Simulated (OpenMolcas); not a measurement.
**Co³⁺: multiconfigurational calculation**

Co³⁺, among 6 point charges of −2 e at 1.96 Å, octahedron (Oh), whose field is part of the energies. Computed at this level: state-averaged SS-CASPT2, IPEA shift 0.25, imaginary shift 0.1 hartree, closed shells 3s 3p correlated, active space 6 electrons in the shell 3d, basis ANO-RCC-VDZP, DKH2 scalar Hamiltonian, spin-orbit coupling by RASSI with atomic mean-field integrals (OpenMolcas).

### Input
```
&GATEWAY
Coord
1

Co 0.0 0.0 0.0
Basis=ANO-RCC-VDZP
Group=XYZ
NoMove
AngMom=0.0 0.0 0.0
AMFI
XField
3 Angstrom 0
1.960000 0.000000 0.000000 -2.000000
0.000000 1.960000 0.000000 -2.000000
0.000000 0.000000 1.960000 -2.000000
&SEWARD
&RASSCF
FileOrb=start.orb
Symmetry=1
Spin=5
nActEl=6 0 0
Inactive=3 6
Ras2=5 0
CIRoot=5 5 1
SDav=5
CIMx=300
Iter=120 100
PrWF=0.3
OrbListing=Nothing
MaxOrb=0
>>> COPY $Project.JobIph JOB001
&RASSCF
FileOrb=start.orb
Symmetry=1
Spin=3
nActEl=6 0 0
Inactive=3 6
Ras2=5 0
CIRoot=45 45 1
SDav=45
CIMx=300
Iter=120 100
PrWF=0.3
OrbListing=Nothing
MaxOrb=0
>>> COPY $Project.JobIph JOB002
&RASSCF
FileOrb=start.orb
Symmetry=1
Spin=1
nActEl=6 0 0
Inactive=3 6
Ras2=5 0
CIRoot=50 50 1
SDav=50
CIMx=300
Iter=120 100
PrWF=0.3
OrbListing=Nothing
MaxOrb=0
>>> COPY $Project.JobIph JOB003
&RASSI
NrOfJobIphs=3 5 45 50
1 2 3 4 5
1 2 3 4 5 6 7 8 9 10 11 12 13 14 15 16 17 18 19 20 21 22 23 24 25 26 27
28 29 30 31 32 33 34 35 36 37 38 39 40 41 42 43 44 45
1 2 3 4 5 6 7 8 9 10 11 12 13 14 15 16 17 18 19 20 21 22 23 24 25 26 27
28 29 30 31 32 33 34 35 36 37 38 39 40 41 42 43 44 45 46 47 48 49 50
IphNames
JOB001
JOB002
JOB003
EJob
SpinOrbit
DIPRint=1.0
SOCoupling=1000.0
Subsets=2
Property=9
'ANGMOM' 1 'ANGMOM' 2 'ANGMOM' 3 'MLTPL  1' 1 'MLTPL  1' 2 'MLTPL  1' 3
'AMFI' 1 'AMFI' 2 'AMFI' 3
SOProperty=3
'ANGMOM' 1 'ANGMOM' 2 'ANGMOM' 3
>>> COPY JOB001 $Project.JobIph
&CASPT2
Multistate=5 1 2 3 4 5
NoMult
Frozen=2 3
IPEA=0.25
Imaginary=0.1
MaxIter=60
WThr=0.0 0.3 0.05
PrWF=0.5
NoMix
>>> COPY JOB002 $Project.JobIph
&CASPT2
Multistate=45 1 2 3 4 5 6 7 8 9 10 11 12 13 14 15 16 17 18 19 20 21 22
23 24 25 26 27 28 29 30 31 32 33 34 35 36 37 38 39 40 41 42 43 44 45
NoMult
Frozen=2 3
IPEA=0.25
Imaginary=0.1
MaxIter=60
WThr=0.0 0.3 0.05
PrWF=0.5
NoMix
>>> COPY JOB003 $Project.JobIph
&CASPT2
Multistate=50 1 2 3 4 5 6 7 8 9 10 11 12 13 14 15 16 17 18 19 20 21 22
23 24 25 26 27 28 29 30 31 32 33 34 35 36 37 38 39 40 41 42 43 44 45 46
47 48 49 50
NoMult
Frozen=2 3
IPEA=0.25
Imaginary=0.1
MaxIter=60
WThr=0.0 0.3 0.05
PrWF=0.5
NoMix
```

The file start.orb holds starting orbitals from an earlier step. A driver script formed the levels outside the program, from RASSI's spin-orbit matrix and the CASPT2 energies (for multi-state variants, the effective Hamiltonian), averaged over the components of each term or state. The log and the time are those of the CASPT2 step.

Launched with:
```bash
OMP_NUM_THREADS=1 MOLCAS_MEM=1689 MOLCAS_PROJECT=a pymolcas a.inp > a.log  # once for each step of the input, in one work folder
```

### The program's output (extracts)
```
--- CASPT2 ---
Orbital specifications:
      -----------------------

      Symmetry species                           1   2
                                                ag  au
      Frozen orbitals                            2   3
      Inactive orbitals                          1   3
      Active orbitals                            5   0
      Secondary orbitals                         7  13
      Deleted orbitals                           0   0
      Number of basis functions                 15  19
Type of calculation                        SS-CASPT2
      Fock operator                              state-specific
      IPEA shift                                 0.25
      Real shift                                 0.00
      Imaginary shift                            0.10
      The input orbitals will be transformed to quasi-canonical
Reference energy:       -1399.5751995035
      E2 (Non-variational):      -0.3111964957
      Shift correction:          -0.0000852486
      E2 (Variational):          -0.3112817443
      Total energy:           -1399.8864812478
      Residual norm:              0.0000003207
      Reference weight:           0.95602
      Contributions to the CASPT2 correlation energy
      Active & Virtual Only:         -0.0949610804
      One Inactive Excited:          -0.1501938251
      Two Inactive Excited:          -0.0660415902
Reference energy:       -1399.5751995035
      E2 (Non-variational):      -0.3111968907
      Shift correction:          -0.0000852579
      E2 (Variational):          -0.3112821486
      Total energy:           -1399.8864816521
      Residual norm:              0.0000001446
      Reference weight:           0.95602
      Contributions to the CASPT2 correlation energy
      Active & Virtual Only:         -0.0949611928
      One Inactive Excited:          -0.1501941084
      Two Inactive Excited:          -0.0660415895
::    CASPT2 Root  1     Total energy:  -1399.88648125
::    CASPT2 Root  2     Total energy:  -1399.88648165
::    CASPT2 Root  3     Total energy:  -1399.88648118
::    CASPT2 Root  4     Total energy:  -1399.86423249
::    CASPT2 Root  5     Total energy:  -1399.86422930
--- CASPT2 ---
Orbital specifications:
      -----------------------

      Symmetry species                           1   2
                                                ag  au
      Frozen orbitals                            2   3
      Inactive orbitals                          1   3
      Active orbitals                            5   0
      Secondary orbitals                         7  13
      Deleted orbitals                           0   0
      Number of basis functions                 15  19
Type of calculation                        SS-CASPT2
      Fock operator                              state-specific
      IPEA shift                                 0.25
      Real shift                                 0.00
      Imaginary shift                            0.10
      The input orbitals will be transformed to quasi-canonical
Reference energy:       -1399.4654113301
      E2 (Non-variational):      -0.3161598875
      Shift correction:          -0.0000857427
      E2 (Variational):          -0.3162456301
      Total energy:           -1399.7816569602
      Residual norm:              0.0000002790
      Reference weight:           0.95580
      Contributions to the CASPT2 correlation energy
      Active & Virtual Only:         -0.0955602903
      One Inactive Excited:          -0.1565038907
      Two Inactive Excited:          -0.0640957064
Reference energy:       -1399.4654113301
      E2 (Non-variational):      -0.3161648509
      Shift correction:          -0.0000857483
      E2 (Variational):          -0.3162505992
      Total energy:           -1399.7816619293
      Residual norm:              0.0000002794
      Reference weight:           0.95579
      Contributions to the CASPT2 correlation energy
      Active & Virtual Only:         -0.0955617545
      One Inactive Excited:          -0.1565069644
      Two Inactive Excited:          -0.0640961320
::    CASPT2 Root  1     Total energy:  -1399.78165696
::    CASPT2 Root  2     Total energy:  -1399.78166193
::    CASPT2 Root  3     Total energy:  -1399.78137318
::    CASPT2 Root  4     Total energy:  -1399.77641650
::    CASPT2 Root  5     Total energy:  -1399.77591047
::    CASPT2 Root  6     Total energy:  -1399.77590162
::    CASPT2 Root  7     Total energy:  -1399.77020460
::    CASPT2 Root  8     Total energy:  -1399.77042119
::    CASPT2 Root  9     Total energy:  -1399.77037761
::    CASPT2 Root 10     Total energy:  -1399.76233727
::    CASPT2 Root 11     Total energy:  -1399.76198455
::    CASPT2 Root 12     Total energy:  -1399.76708042
::    CASPT2 Root 13     Total energy:  -1399.76707286
::    CASPT2 Root 14     Total energy:  -1399.76714144
::    CASPT2 Root 15     Total energy:  -1399.75871843
::    CASPT2 Root 16     Total energy:  -1399.75875212
::    CASPT2 Root 17     Total energy:  -1399.75884085
::    CASPT2 Root 18     Total energy:  -1399.75395463
::    CASPT2 Root 19     Total energy:  -1399.74920797
::    CASPT2 Root 20     Total energy:  -1399.74922363
::    CASPT2 Root 21     Total energy:  -1399.74919769
::    CASPT2 Root 22     Total energy:  -1399.74947994
::    CASPT2 Root 23     Total energy:  -1399.74947993
::    CASPT2 Root 24     Total energy:  -1399.74965086
::    CASPT2 Root 25     Total energy:  -1399.73799562
::    CASPT2 Root 26     Total energy:  -1399.73824587
::    CASPT2 Root 27     Total energy:  -1399.72997204
::    CASPT2 Root 28     Total energy:  -1399.72466528
::    CASPT2 Root 29     Total energy:  -1399.72466532
::    CASPT2 Root 30     Total energy:  -1399.72469063
--- CASPT2 ---
Orbital specifications:
      -----------------------

      Symmetry species                           1   2
                                                ag  au
      Frozen orbitals                            2   3
      Inactive orbitals                          1   3
      Active orbitals                            5   0
      Secondary orbitals                         7  13
      Deleted orbitals                           0   0
      Number of basis functions                 15  19
Type of calculation                        SS-CASPT2
      Fock operator                              state-specific
      IPEA shift                                 0.25
      Real shift                                 0.00
      Imaginary shift                            0.10
      The input orbitals will be transformed to quasi-canonical
Reference energy:       -1399.4205225782
      E2 (Non-variational):      -0.3129501237
      Shift correction:          -0.0000765386
      E2 (Variational):          -0.3130266623
      Total energy:           -1399.7335492405
      Residual norm:              0.0000001082
      Reference weight:           0.95760
      Contributions to the CASPT2 correlation energy
      Active & Virtual Only:         -0.0947871185
      One Inactive Excited:          -0.1537289854
      Two Inactive Excited:          -0.0644340198
Reference energy:       -1399.4106254180
      E2 (Non-variational):      -0.3163942009
      Shift correction:          -0.0000830151
      E2 (Variational):          -0.3164772161
      Total energy:           -1399.7271026341
      Residual norm:              0.0000003863
      Reference weight:           0.95602
      Contributions to the CASPT2 correlation energy
      Active & Virtual Only:         -0.0949594391
      One Inactive Excited:          -0.1596392637
      Two Inactive Excited:          -0.0617954981
::    CASPT2 Root  1     Total energy:  -1399.73354924
::    CASPT2 Root  2     Total energy:  -1399.72710263
::    CASPT2 Root  3     Total energy:  -1399.72835528
::    CASPT2 Root  4     Total energy:  -1399.72767177
::    CASPT2 Root  5     Total energy:  -1399.71836726
::    CASPT2 Root  6     Total energy:  -1399.71838063
::    CASPT2 Root  7     Total energy:  -1399.71836121
::    CASPT2 Root  8     Total energy:  -1399.71185764
::    CASPT2 Root  9     Total energy:  -1399.71160307
::    CASPT2 Root 10     Total energy:  -1399.71227341
::    CASPT2 Root 11     Total energy:  -1399.70399265
::    CASPT2 Root 12     Total energy:  -1399.70389453
::    CASPT2 Root 13     Total energy:  -1399.70390762
::    CASPT2 Root 14     Total energy:  -1399.70282296
::    CASPT2 Root 15     Total energy:  -1399.70664869
::    CASPT2 Root 16     Total energy:  -1399.70636573
::    CASPT2 Root 17     Total energy:  -1399.70650096
::    CASPT2 Root 18     Total energy:  -1399.69412599
::    CASPT2 Root 19     Total energy:  -1399.69435225
::    CASPT2 Root 20     Total energy:  -1399.68927033
::    CASPT2 Root 21     Total energy:  -1399.68901336
::    CASPT2 Root 22     Total energy:  -1399.68906876
::    CASPT2 Root 23     Total energy:  -1399.67861061
::    CASPT2 Root 24     Total energy:  -1399.68840384
::    CASPT2 Root 25     Total energy:  -1399.68832295
::    CASPT2 Root 26     Total energy:  -1399.68840232
::    CASPT2 Root 27     Total energy:  -1399.66759047
::    CASPT2 Root 28     Total energy:  -1399.66758951
::    CASPT2 Root 29     Total energy:  -1399.64367769
::    CASPT2 Root 30     Total energy:  -1399.63756290
```

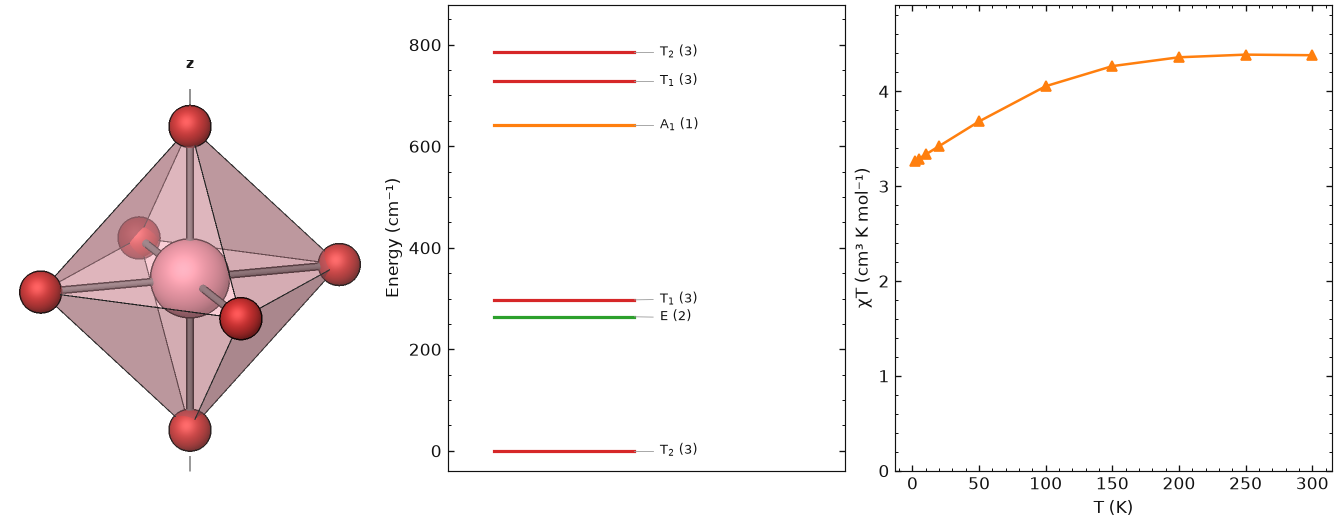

Figure 1. Co³⁺ (3d⁶) among 6 point charges of −2 e at 1.96 Å, arranged as: octahedron (Oh), with its levels and susceptibility. Labels give the representation in O, Td, D4 or D3 as the site allows (double group for half-integer spin) where it could be assigned and, in brackets, the degeneracy; spin-free states, where drawn, share the zero of the spin-orbit levels. Powder susceptibility by Van Vleck's formula. The ground level is T₂, 3-fold degenerate, 100 % from states of spin multiplicity 5. The next level lies at 264 cm⁻¹ (E). χT is 3.27 cm³ K mol⁻¹ at 2 K and 4.38 at 300 K, an effective moment of 5.92 μB.

### Summary

- outcome: converged; degenerate states are split by up to 275 cm⁻¹
- energy of the lowest spin-free term: −1399.88648 hartree
- energy of the lowest spin-orbit level: −1399.88889 hartree
- CASPT2 correlation energy: −0.3113 hartree
- largest spread among components of a term: 274.9 cm⁻¹
- lowest reference weight: 0.945
- hardware: 1 thread of Arm Neoverse V1, 24 GiB of memory available, shared host
- wall time: 6.8 s

### Remarks

The components of ¹T1, which symmetry makes degenerate, are split by 275 cm⁻¹ in CASPT2, and those of 13 more by over 50 cm⁻¹. This is an artefact; the levels of such states rest on averages and are uncertain by about as much. To bear in mind: point charges lack covalency, field too small at true ligand charges; small active space favours high spin, ground spin may be wrong.
